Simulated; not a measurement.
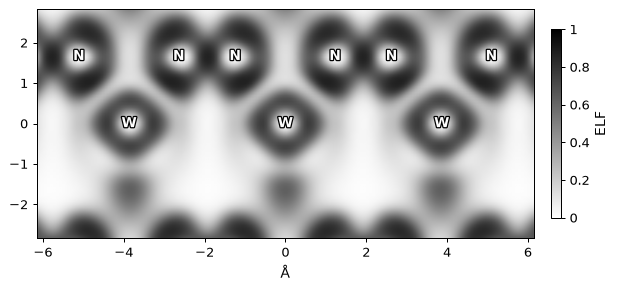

WN2. Electron localisation function on the (11̄0) plane of the calculation cell.

Space group P-6m2; a structure from a database of computed crystals, not necessarily the ambient phase; PAW files of the earlier set (soft_1).

Computed with DFT LDA, scalar-relativistic, plane waves, PAW.

```cif
data_structure
_symmetry_space_group_name_H-M 'P 1'
_symmetry_Int_Tables_number 1
_cell_length_a 2.8782
_cell_length_b 2.8782
_cell_length_c 11.6025
_cell_angle_alpha 90.000
_cell_angle_beta 90.000
_cell_angle_gamma 60.000
_cell_volume 83.24
loop_
_atom_site_label
_atom_site_type_symbol
_atom_site_fract_x
_atom_site_fract_y
_atom_site_fract_z
_atom_site_occupancy
W1 W 0.66667 0.66667 0.16667 1
W2 W 0.66667 0.66667 0.50000 1
W3 W 0.66667 0.66667 0.83333 1
N1 N 0.00000 0.00000 0.27317 1
N2 N 0.00000 0.00000 0.60651 1
N3 N 0.00000 0.00000 0.93984 1
N4 N 0.00000 0.00000 0.06016 1
N5 N 0.00000 0.00000 0.39349 1
N6 N 0.00000 0.00000 0.72683 1
```

What does the map show?

- The section cuts through W and N sites.
- N–N (1.40 Å): the ELF peaks at about 0.85 between the atoms: a covalent bond.
- W–N (2.07 Å): the ELF peaks at about 0.85 in the valence shell of N, 0.6 Å from its nucleus, and is about 0.30 at the midpoint.
- The features right at W lie inside the PAW spheres, where the map follows smoothed inner orbitals and isn't to be read closely.

Metal or insulator at this level of theory?

It is gapped, with a Kohn–Sham gap of 1.5 eV on the k-point mesh (the band edges may lie off the mesh, which would make the gap smaller).

The LDA single point behind this (9 atoms in its input) took 10 s (wall time) on 2 threads of Arm Neoverse V1, with a peak memory of 0.4 GiB. Command: `dft run input.yaml --threads 2 --pin off --max-ram 4096MiB --backend cpu --events-out ev --progress --plain --runs-dir out`. The host was shared, and the program was a development build.
